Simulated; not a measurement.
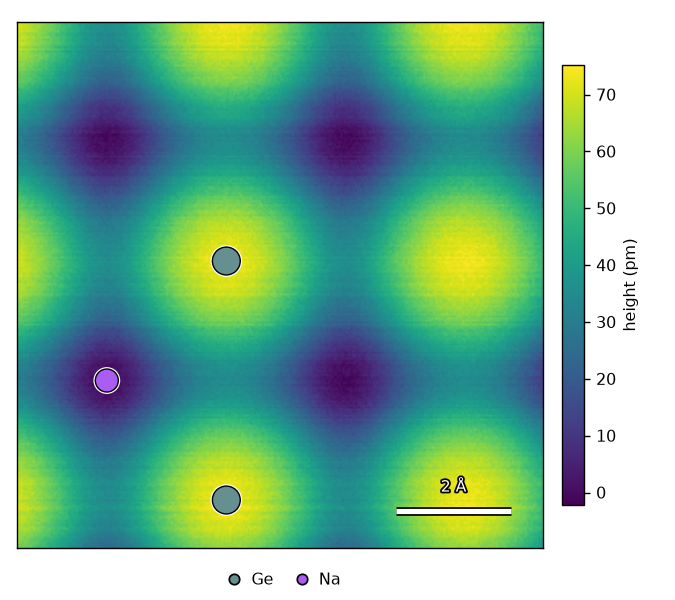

Constant-current image at a set point of 4.7 × 10⁻⁵ e/Å³ of NaAlGe(001) (P4/nmm bulk, 9 atomic planes (those closer than 0.6 Å count as one), 12 Å, Ge-terminated, slab composition Ge2Na2Al), sample bias +0.25 V. The atoms seen from above are drawn over one corner (deeper ones smaller). Noise was added to mimic a scan.

Model: Tersoff–Hamann, s-wave tip, no tip–sample forces. Bias windows are sharp sums over the levels of the k mesh.

Method: DFT PBE, scalar-relativistic, plane waves, PAW. Cutoff 420 eV, 14 × 14 k-points, Gaussian smearing 0.1 eV, dipole correction. The slab is a cut without reconstruction beyond its cell, at the source's lattice constants, with its lower half held fixed and the rest relaxed. Relaxation changes the spacing of inner planes by up to 31 %, all the same way; the held half keeps the source's spacing. No spin polarisation. The run couldn't confirm all of its levels under its output density. The run warns that the functional's potential is rough in the thin density of the vacuum, where the tip is; weak contrasts and barriers may feel it.

```cif
data_structure
_symmetry_space_group_name_H-M 'P 1'
_symmetry_Int_Tables_number 1
_cell_length_a 4.1640
_cell_length_b 4.1640
_cell_length_c 29.6307
_cell_angle_alpha 90.000
_cell_angle_beta 90.000
_cell_angle_gamma 90.000
_cell_volume 513.76
loop_
_atom_site_label
_atom_site_type_symbol
_atom_site_fract_x
_atom_site_fract_y
_atom_site_fract_z
_atom_site_occupancy
Ge1 Ge 0.50000 0.00000 0.30374 1
Na1 Na 0.00000 0.50000 0.34510 1
Na2 Na 0.50000 0.00000 0.40425 1
Ge2 Ge 0.00000 0.50000 0.44561 1
Al1 Al 0.00000 0.00000 0.50110 1
Al2 Al 0.50000 0.50000 0.50110 1
Ge3 Ge 0.50000 0.00000 0.55630 1
Na3 Na 0.00000 0.50000 0.59973 1
Na4 Na 0.50000 0.00000 0.67716 1
Ge4 Ge 0.00000 0.50000 0.70881 1
```

### Assign the bright and dark features to the surface structure.

The brightest spots lie over the top Ge atoms; the darkest points are over the Na atoms 0.9 Å below the top plane. The corrugation is 73 pm at a mean tip height of 3.5 Å.

Time and hardware: of two timed runs behind this (inputs of 10 atoms), the shorter took 4.4 min of wall time and the longer 5.8 min, on one thread of Arm Neoverse N1. Among them: PBE relaxation, 4.4 min. Launch command: `dft run input.yaml --threads 1 --pin off --max-ram 2211MiB --backend cpu --events-out ev --progress --plain --runs-dir out`. The hosts were shared, so the times are rough. The program was a development build.
